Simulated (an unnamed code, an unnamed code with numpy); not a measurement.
# RbBr: band edges against volume, part 3 of 3

Aim: follow the gap, extrema and masses of RbBr with volume.

unnamed code; DFT LDA, scalar-relativistic, plane waves, PAW.

So far, gap on the ground-state mesh (eV): step 2 (the cell as tabulated) 3.95; step 3 (V/V0 1.06) 3.82; step 5 (smearing width 0.01 eV, V/V0 1.06) 3.82; step 8 (smearing width 0.01 eV, V/V0 1.03) 3.88; step 11 (smearing width 0.01 eV, V/V0 0.97) 4.02.

The database entry behind the starting cell differs from later determinations by our own check (about 0.5 % short), so it need not match the best structure at ambient conditions.

**13. Band mesh and path, V/V0 0.94**

File input.yaml:

```yaml
crystal:
  lattice:
    - [0.0, 3.3570415946, 3.3570415946]
    - [3.3570415946, 0.0, 3.3570415946]
    - [3.3570415946, 3.3570415946, 0.0]
  atoms:
    - { symbol: Rb, position: [0.0, 0.0, 0.0] }
    - { symbol: Br, position: [0.5, 0.5, 0.5] }
kpoints:
  mp_grid: { grid: [6, 6, 6] }
  band_path:
    path:
      - [[0.0, 0.0, 0.0], [0.5, 0.0, 0.5], [0.625, 0.25, 0.625]]
      - [[0.375, 0.375, 0.75], [0.0, 0.0, 0.0], [0.5, 0.5, 0.5], [0.5, 0.25, 0.75], [0.5, 0.0, 0.5]]
    npoints: 8
hamiltonian:
  xc: lda
scf:
  occupations: { method: gaussian, width: 0.01 }
  n_extra_bands: 8
output:
  eigenvalues: true
  boltztrap: { nscf_kmesh: [12, 12, 12] }
checkpoint:
  read: start.run
  write: ck
  compress: false
  write_wavefunctions: false
  write_every: 100000
```

Command:

```bash
dft run input.yaml --threads 4 --pin off --max-ram 8192MiB --backend cpu --events-out ev --progress --plain --runs-dir out
```

Numbers of over 12 decimals in the logs are rounded to 6 here.

The log of the run:

```text
[...]
Crystal: 2 atoms, lattice volume = 75.666 Å³
Basis set: ecut = 420 eV, 1459 PW (Γ)
Bands: 16, of which v1, the nominal top of the filled ones, is band 8 counted from 1 (7 counted from 0)
Symmetry: 48 space group operations
[...]
k-points: 16 of 216
[...]
--- Band table (eV; the first three rows and the last of 16) ---
  k-point 0: bands = [... 4 lower, -6.9457, 1.3635, 1.3635, 1.3635, 5.4669, 8.4116, 8.4116, 8.4116, ... 4 higher]
  k-point 1: bands = [... 4 lower, -6.9307, 0.9926, 1.2464, 1.2464, 6.1775, 8.2595, 8.7634, 8.7634, ... 4 higher]
  k-point 2: bands = [... 4 lower, -6.9011, 0.4264, 1.0303, 1.0303, 7.4621, 8.4885, 9.7450, 9.7450, ... 4 higher]
  k-point 15: bands = [... 4 lower, -6.9523, 0.8752, 0.9109, 1.0766, 7.3647, 9.1847, 9.1859, 10.3269, ... 4 higher]
[key lines of the parts left out:]
SCF converged after 2 iterations
Free energy (F): -5868.125035 eV
Fermi energy:    3.415200 eV
```

Wall time 1 s (4 threads of Intel Xeon Platinum 8488C (Sapphire Rapids), shared host); peak memory 0.36 GiB.

The electronic bands at the labelled points (eV, zero at the Fermi level of the run; v1 is the highest filled band, c1 the lowest empty one):

```
    point     v3     v2     v1    c1    c2    c3    c4
        Γ  -2.05  -2.05  -2.05  2.05  5.00  5.00  5.00
        X  -2.56  -2.22  -2.22  3.18  4.98  7.08  7.14
        U  -2.62  -2.50  -2.36  3.99  5.96  6.06  6.81
jump to K  -2.62  -2.50  -2.36  3.99  5.96  6.06  6.81
        Γ  -2.05  -2.05  -2.05  2.05  5.00  5.00  5.00
        L  -3.22  -2.48  -2.48  4.57  5.57  7.40  7.40
        W  -2.64  -2.43  -2.43  4.79  4.79  6.17  6.57
        X  -2.56  -2.22  -2.22  3.18  4.98  7.08  7.14
```

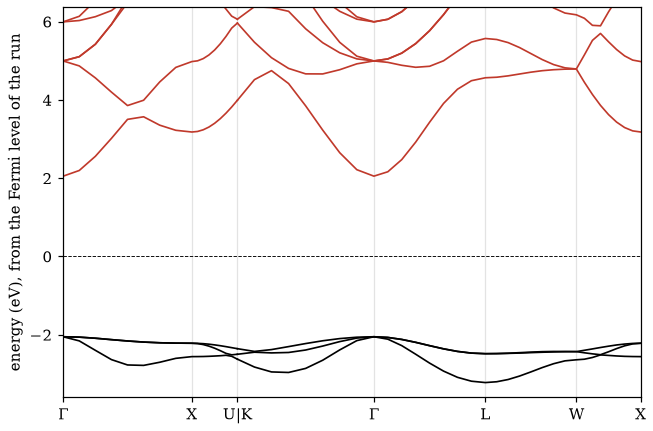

Electronic bands along the path; lines of filled and empty bands in two colours.

On this path the gap is direct, 4.10 eV, with the valence top at Γ and the conduction bottom at Γ.

**14. Effective masses, V/V0 0.94**

input.yaml, the sections that differ from step 13:

```yaml
kpoints:
  mp_grid: { grid: [6, 6, 6] }
output:
  eigenvalues: true
  eigenstates:
    kpoints:
      - [0.0, 0.0, 0.0]
      - [0.0, 0.004274318, 0.004274318]
      - [0.004274318, 0.0, 0.004274318]
      - [0.004274318, 0.004274318, 0.0]
      - [0.003022399, 0.003022399, 0.006044799]
      - [-0.003022399, 0.003022399, 0.0]
      - [0.003022399, 0.006044799, 0.003022399]
      - [-0.003022399, 0.0, 0.003022399]
      [... 98 more points cut here ...]
# crystal, hamiltonian, scf, checkpoint: as in step 13
```

The log of the run:

```text
[...]
Crystal: 2 atoms, lattice volume = 75.666 Å³
Basis set: ecut = 420 eV, 1459 PW (Γ)
Bands: 16, of which v1, the nominal top of the filled ones, is band 8 counted from 1 (7 counted from 0)
Symmetry: 48 space group operations
[...]
k-points: 16 of 216
[...]
--- Band table (eV; the first three rows and the last of 16) ---
  k-point 0: bands = [... 4 lower, -6.9457, 1.3635, 1.3635, 1.3635, 5.4669, 8.4116, 8.4116, 8.4116, ... 4 higher]
  k-point 1: bands = [... 4 lower, -6.9307, 0.9926, 1.2464, 1.2464, 6.1775, 8.2595, 8.7634, 8.7634, ... 4 higher]
  k-point 2: bands = [... 4 lower, -6.9011, 0.4264, 1.0303, 1.0303, 7.4621, 8.4885, 9.7450, 9.7450, ... 4 higher]
  k-point 15: bands = [... 4 lower, -6.9523, 0.8752, 0.9109, 1.0766, 7.3647, 9.1847, 9.1859, 10.3269, ... 4 higher]
[key lines of the parts left out:]
SCF converged after 2 iterations
Free energy (F): -5868.125035 eV
Fermi energy:    3.415200 eV
```

Run time: 1.3 s. Hardware: 4 threads; peak memory 0.39 GiB; 4.3 s of CPU time.

Principal masses from central differences at 0.008 and 0.03 1/Å; none where several bands meet, where no mass tensor could be fitted or where the gap at the point is too small for a parabola. Band extrema:

```
      band  point  k1  k2  k3  valleys in the zone  degeneracy  E - E_VBM (eV)  direct gap there (eV)  m1 (m_e)  m2 (m_e)  m3 (m_e)  DOS mass of one valley (m_e)  conductivity mass (m_e)  non-parabolicity (1/eV)
conduction      Γ   0   0   0                    1           1           4.103                  4.103      0.34      0.34      0.34                          0.34                     0.34                        -
   valence      Γ   0   0   0                    1           3               0                  4.103         -         -         -                             -                        -                        -
```

At V/V0 = 0.94 the gap is 4.10 eV, from Γ to Γ, against 4.02 eV (Γ to Γ) at 0.97.

**15. Another volume, V/V0 0.9**

The next volume of the series.

The cell differs from the one that the last finished run ended in (a 4.748 → 4.679 Å, b 4.748 → 4.679 Å, c 4.748 → 4.679 Å).

File input.yaml:

```yaml
crystal:
  lattice:
    - [0.0, 3.308732121, 3.308732121]
    - [3.308732121, 0.0, 3.308732121]
    - [3.308732121, 3.308732121, 0.0]
  atoms:
    - { symbol: Rb, position: [0.0, 0.0, 0.0] }
    - { symbol: Br, position: [0.5, 0.5, 0.5] }
kpoints:
  mp_grid: { grid: [6, 6, 6] }
hamiltonian:
  xc: lda
scf:
  occupations: { method: gaussian, width: 0.02 }
output:
  forces: true
  stress: true
  eigenvalues: true
```

The log of the run:

```text
[...]
Crystal: 2 atoms, lattice volume = 72.446 Å³
Basis set: ecut = 420 eV, 1411 PW (Γ)
Bands: 12, of which v1, the nominal top of the filled ones, is band 8 counted from 1 (7 counted from 0)
Symmetry: 48 space group operations
[...]
k-points: 16 of 216
[...]
P = ⅓ Tr σ = 0.4421 GPa (4.421 kbar)
--- Band table (eV; the first three rows and the last of 16) ---
  k-point 0: bands = [... 4 lower, -6.5456, 1.6925, 1.6925, 1.6925, 5.9119, 8.7366, 8.7366, 8.7366]
  k-point 1: bands = [... 4 lower, -6.5261, 1.2927, 1.5613, 1.5613, 6.6548, 8.5928, 9.1037, 9.1037]
  k-point 2: bands = [... 4 lower, -6.4873, 0.6850, 1.3208, 1.3208, 7.9339, 8.9081, 10.1299, 10.1299]
  k-point 15: bands = [... 4 lower, -6.5507, 1.1642, 1.2355, 1.4018, 7.6745, 9.6127, 9.7064, 10.8367]
[key lines of the parts left out:]
SCF converged after 6 iterations
Free energy (F): -5868.124593 eV
Fermi energy:    3.802257 eV
```

It took 0.38 s on 4 threads; peak memory 0.38 GiB; 0.9 s of CPU time.

The run ends at a pressure of 0.44 GPa.

**16. Band mesh and path, V/V0 0.9**

input.yaml, the sections that differ from step 15:

```yaml
kpoints:
  mp_grid: { grid: [6, 6, 6] }
  band_path:
    path:
      - [[0.0, 0.0, 0.0], [0.5, 0.0, 0.5], [0.625, 0.25, 0.625]]
      - [[0.375, 0.375, 0.75], [0.0, 0.0, 0.0], [0.5, 0.5, 0.5], [0.5, 0.25, 0.75], [0.5, 0.0, 0.5]]
    npoints: 8
scf:
  occupations: { method: gaussian, width: 0.01 }
  n_extra_bands: 8
output:
  eigenvalues: true
  boltztrap: { nscf_kmesh: [12, 12, 12] }
checkpoint:
  read: start.run
  write: ck
  compress: false
  write_wavefunctions: false
  write_every: 100000
# crystal, hamiltonian: as in step 15
```

The log of the run:

```text
[...]
Crystal: 2 atoms, lattice volume = 72.446 Å³
Basis set: ecut = 420 eV, 1411 PW (Γ)
Bands: 16, of which v1, the nominal top of the filled ones, is band 8 counted from 1 (7 counted from 0)
Symmetry: 48 space group operations
[...]
k-points: 16 of 216
[...]
--- Band table (eV; the first three rows and the last of 16) ---
  k-point 0: bands = [... 4 lower, -6.5457, 1.6925, 1.6925, 1.6925, 5.9119, 8.7366, 8.7366, 8.7366, ... 4 higher]
  k-point 1: bands = [... 4 lower, -6.5261, 1.2927, 1.5613, 1.5613, 6.6548, 8.5928, 9.1037, 9.1037, ... 4 higher]
  k-point 2: bands = [... 4 lower, -6.4873, 0.6850, 1.3209, 1.3209, 7.9339, 8.9081, 10.1299, 10.1299, ... 4 higher]
  k-point 15: bands = [... 4 lower, -6.5508, 1.1643, 1.2356, 1.4018, 7.6745, 9.6127, 9.7063, 10.8367, ... 4 higher]
[key lines of the parts left out:]
SCF converged after 2 iterations
Free energy (F): -5868.124593 eV
Fermi energy:    3.802223 eV
```

Run time: 0.99 s. Hardware: 4 threads; peak memory 0.36 GiB.

**17. Curvature at the band edges, V/V0 0.9**

input.yaml, the sections that differ from step 16:

```yaml
kpoints:
  mp_grid: { grid: [6, 6, 6] }
output:
  eigenvalues: true
  eigenstates:
    kpoints:
      - [0.0, 0.0, 0.0]
      - [0.0, 0.004212809, 0.004212809]
      - [0.004212809, 0.0, 0.004212809]
      - [0.004212809, 0.004212809, 0.0]
      - [0.002978906, 0.002978906, 0.005957811]
      - [-0.002978906, 0.002978906, 0.0]
      - [0.002978906, 0.005957811, 0.002978906]
      - [-0.002978906, 0.0, 0.002978906]
      [... 151 more points cut here ...]
# crystal, hamiltonian, scf, checkpoint: as in step 16
```

The log of the run:

```text
[...]
Crystal: 2 atoms, lattice volume = 72.446 Å³
Basis set: ecut = 420 eV, 1411 PW (Γ)
Bands: 16, of which v1, the nominal top of the filled ones, is band 8 counted from 1 (7 counted from 0)
Symmetry: 48 space group operations
[...]
k-points: 16 of 216
[...]
--- Band table (eV; the first three rows and the last of 16) ---
  k-point 0: bands = [... 4 lower, -6.5457, 1.6925, 1.6925, 1.6925, 5.9119, 8.7366, 8.7366, 8.7366, ... 4 higher]
  k-point 1: bands = [... 4 lower, -6.5261, 1.2927, 1.5613, 1.5613, 6.6548, 8.5928, 9.1037, 9.1037, ... 4 higher]
  k-point 2: bands = [... 4 lower, -6.4873, 0.6850, 1.3209, 1.3209, 7.9339, 8.9081, 10.1299, 10.1299, ... 4 higher]
  k-point 15: bands = [... 4 lower, -6.5508, 1.1643, 1.2356, 1.4018, 7.6745, 9.6127, 9.7063, 10.8367, ... 4 higher]
[key lines of the parts left out:]
SCF converged after 2 iterations
Free energy (F): -5868.124593 eV
Fermi energy:    3.802223 eV
```

Elapsed: 1.6 s, on 4 threads; peak memory 0.42 GiB; 5.5 s of CPU time.

Principal masses from central differences at 0.008 and 0.03 1/Å; none where several bands meet, where no mass tensor could be fitted or where the gap at the point is too small for a parabola. Band extrema:

```
      band  point  k1    k2    k3  valleys in the zone  degeneracy  E - E_VBM (eV)  direct gap there (eV)  m1 (m_e)  m2 (m_e)  m3 (m_e)  DOS mass of one valley (m_e)  conductivity mass (m_e)  non-parabolicity (1/eV)
conduction      Γ   0     0     0                    1           1           4.219                  4.219     0.333     0.333     0.333                         0.333                    0.333                        -
conduction      X   0  -0.5  -0.5                    3           1           5.166                  5.331     0.438     0.438      1.18                         0.609                    0.554                        -
   valence      Γ   0     0     0                    1           3               0                  4.219         -         -         -                             -                        -                        -
```

At V/V0 = 0.9 the gap is 4.22 eV, from Γ to Γ, against 4.10 eV (Γ to Γ) at 0.94.

**18. Another volume, V/V0 0.85**

The next volume of the series.

The cell differs from the one that the last finished run ended in (a 4.679 → 4.591 Å, b 4.679 → 4.591 Å, c 4.679 → 4.591 Å).

File input.yaml:

```yaml
crystal:
  lattice:
    - [0.0, 3.2462882488, 3.2462882488]
    - [3.2462882488, 0.0, 3.2462882488]
    - [3.2462882488, 3.2462882488, 0.0]
  atoms:
    - { symbol: Rb, position: [0.0, 0.0, 0.0] }
    - { symbol: Br, position: [0.5, 0.5, 0.5] }
kpoints:
  mp_grid: { grid: [6, 6, 6] }
hamiltonian:
  xc: lda
scf:
  occupations: { method: gaussian, width: 0.02 }
output:
  forces: true
  stress: true
  eigenvalues: true
```

The log of the run:

```text
[...]
Crystal: 2 atoms, lattice volume = 68.421 Å³
Basis set: ecut = 420 eV, 1363 PW (Γ)
Bands: 12, of which v1, the nominal top of the filled ones, is band 8 counted from 1 (7 counted from 0)
Symmetry: 48 space group operations
[...]
k-points: 16 of 216
[...]
P = ⅓ Tr σ = 1.8042 GPa (18.042 kbar)
--- Band table (eV; the first three rows and the last of 16) ---
  k-point 0: bands = [... 4 lower, -6.0006, 2.1550, 2.1550, 2.1550, 6.5380, 9.1821, 9.1821, 9.1821]
  k-point 1: bands = [... 4 lower, -5.9734, 1.7147, 2.0028, 2.0028, 7.3239, 9.0511, 9.5702, 9.5702]
  k-point 2: bands = [... 4 lower, -5.9192, 1.0485, 1.7264, 1.7264, 8.5694, 9.5077, 10.6572, 10.6572]
  k-point 15: bands = [... 4 lower, -6.0027, 1.5701, 1.6993, 1.8635, 8.1001, 10.1964, 10.4249, 11.5389]
[key lines of the parts left out:]
SCF converged after 6 iterations
Free energy (F): -5868.097337 eV
Fermi energy:    4.346568 eV
```

Wall time 0.35 s (4 threads); peak memory 0.34 GiB; 0.84 s of CPU time.

The run ends at a pressure of 1.80 GPa.

**19. Bands over the whole zone, V/V0 0.85**

input.yaml, the sections that differ from step 18:

```yaml
kpoints:
  mp_grid: { grid: [6, 6, 6] }
  band_path:
    path:
      - [[0.0, 0.0, 0.0], [0.5, 0.0, 0.5], [0.625, 0.25, 0.625]]
      - [[0.375, 0.375, 0.75], [0.0, 0.0, 0.0], [0.5, 0.5, 0.5], [0.5, 0.25, 0.75], [0.5, 0.0, 0.5]]
    npoints: 8
scf:
  occupations: { method: gaussian, width: 0.01 }
  n_extra_bands: 8
output:
  eigenvalues: true
  boltztrap: { nscf_kmesh: [12, 12, 12] }
checkpoint:
  read: start.run
  write: ck
  compress: false
  write_wavefunctions: false
  write_every: 100000
# crystal, hamiltonian: as in step 18
```

The log of the run:

```text
[...]
Crystal: 2 atoms, lattice volume = 68.421 Å³
Basis set: ecut = 420 eV, 1363 PW (Γ)
Bands: 16, of which v1, the nominal top of the filled ones, is band 8 counted from 1 (7 counted from 0)
Symmetry: 48 space group operations
[...]
k-points: 16 of 216
[...]
--- Band table (eV; the first three rows and the last of 16) ---
  k-point 0: bands = [... 4 lower, -6.0006, 2.1550, 2.1550, 2.1550, 6.5380, 9.1821, 9.1821, 9.1821, ... 4 higher]
  k-point 1: bands = [... 4 lower, -5.9734, 1.7147, 2.0028, 2.0028, 7.3239, 9.0511, 9.5702, 9.5702, ... 4 higher]
  k-point 2: bands = [... 4 lower, -5.9192, 1.0485, 1.7264, 1.7264, 8.5694, 9.5077, 10.6572, 10.6572, ... 4 higher]
  k-point 15: bands = [... 4 lower, -6.0027, 1.5702, 1.6993, 1.8635, 8.1001, 10.1964, 10.4249, 11.5389, ... 4 higher]
[key lines of the parts left out:]
SCF converged after 2 iterations
Free energy (F): -5868.097337 eV
Fermi energy:    4.346532 eV
```

Run time: 0.94 s. Hardware: 4 threads; peak memory 0.34 GiB; 3 s of CPU time.

**20. Effective masses, V/V0 0.85**

input.yaml, the sections that differ from step 19:

```yaml
kpoints:
  mp_grid: { grid: [6, 6, 6] }
output:
  eigenvalues: true
  eigenstates:
    kpoints:
      - [0.0, 0.0, 0.0]
      - [0.0, 0.004133303, 0.004133303]
      - [0.004133303, 0.0, 0.004133303]
      - [0.004133303, 0.004133303, 0.0]
      - [0.002922686, 0.002922686, 0.005845373]
      - [-0.002922686, 0.002922686, 0.0]
      - [0.002922686, 0.005845373, 0.002922686]
      - [-0.002922686, 0.0, 0.002922686]
      [... 151 more points cut here ...]
# crystal, hamiltonian, scf, checkpoint: as in step 19
```

The log of the run:

```text
[...]
Crystal: 2 atoms, lattice volume = 68.421 Å³
Basis set: ecut = 420 eV, 1363 PW (Γ)
Bands: 16, of which v1, the nominal top of the filled ones, is band 8 counted from 1 (7 counted from 0)
Symmetry: 48 space group operations
[...]
k-points: 16 of 216
[...]
--- Band table (eV; the first three rows and the last of 16) ---
  k-point 0: bands = [... 4 lower, -6.0006, 2.1550, 2.1550, 2.1550, 6.5380, 9.1821, 9.1821, 9.1821, ... 4 higher]
  k-point 1: bands = [... 4 lower, -5.9734, 1.7147, 2.0028, 2.0028, 7.3239, 9.0511, 9.5702, 9.5702, ... 4 higher]
  k-point 2: bands = [... 4 lower, -5.9192, 1.0485, 1.7264, 1.7264, 8.5694, 9.5077, 10.6572, 10.6572, ... 4 higher]
  k-point 15: bands = [... 4 lower, -6.0027, 1.5702, 1.6993, 1.8635, 8.1001, 10.1964, 10.4249, 11.5389, ... 4 higher]
[key lines of the parts left out:]
SCF converged after 2 iterations
Free energy (F): -5868.097337 eV
Fermi energy:    4.346532 eV
```

The job ended after 1.6 s (4 threads; peak memory 0.42 GiB).

Principal masses from central differences at 0.008 and 0.03 1/Å; none where several bands meet, where no mass tensor could be fitted or where the gap at the point is too small for a parabola. Band extrema:

```
      band  point  k1    k2    k3  valleys in the zone  degeneracy  E - E_VBM (eV)  direct gap there (eV)  m1 (m_e)  m2 (m_e)  m3 (m_e)  DOS mass of one valley (m_e)  conductivity mass (m_e)  non-parabolicity (1/eV)
conduction      Γ   0     0     0                    1           1           4.383                  4.383     0.323     0.323     0.323                         0.323                    0.323                        -
conduction      X   0  -0.5  -0.5                    3           1           5.066                  5.224     0.421     0.421      1.18                         0.593                    0.536                        -
   valence      Γ   0     0     0                    1           3               0                  4.383         -         -         -                             -                        -                        -
```

At V/V0 = 0.85 the gap is 4.38 eV, from Γ to Γ, against 4.22 eV (Γ to Γ) at 0.9.

**21. The series**

This step: DFT LDA, scalar-relativistic, plane waves, PAW (unnamed code with numpy post-processing).

Series, by row:

```
V/V0  pressure (GPa)  gap (eV)  VBM  CBM  electron conductivity mass (m_e)  hole conductivity mass (m_e)
1.06            -1.8     3.816    Γ    Γ                             0.364                          3.24
1.03           -1.55     3.881    Γ    Γ                             0.358                          3.04
0.97           -0.84     4.024    Γ    Γ                             0.346                          2.65
0.94           -0.36     4.103    Γ    Γ                              0.34                          2.47
 0.9            0.44     4.219    Γ    Γ                             0.333                          2.25
0.85             1.8     4.383    Γ    Γ                             0.323                          1.98
```

The gap by pressure:

```
pressure (GPa)  gap (eV)
         -1.80      3.82
         -1.55      3.88
         -0.84      4.02
         -0.36      4.10
          0.44      4.22
          1.80      4.38
```

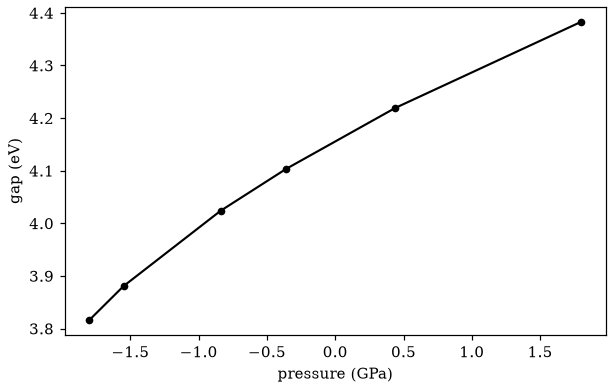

Gap, plotted against pressure.

**22. Summary of results**

- V/V0, first and last: 1.06 and 0.85
- pressure (GPa), first and last: -1.8 and 1.8
- gap (eV), first and last: 3.816 and 4.383
- electron conductivity mass (m_e), first and last: 0.364 and 0.323
- hole conductivity mass (m_e), first and last: 3.24 and 1.98

In words: A parabola through the 4 points from -1.6 to 0.4 GPa with the conduction minimum at Γ gives a gap of 4.16 eV and a slope of 145 meV/GPa at zero pressure. The gap opens with pressure over the whole range. A real crystal may change phase within this range. Semilocal functionals usually give gaps that are too small, and light masses that are too light along with them. Spin–orbit coupling is left out, which can shift and split bands of the heavier elements.

[Launcher and loader lines and one remark on files are left out of these logs.]

[Logs are printed without paths, hosts, clocks, repeated set-up lines and the standing remarks that a program may print on its own settings, such as how far it seeks lower states.]

[Hosts, paths, dates, database ids (printed as entryN), source tags and the programs' standing remarks are cut or masked in the printed files.]
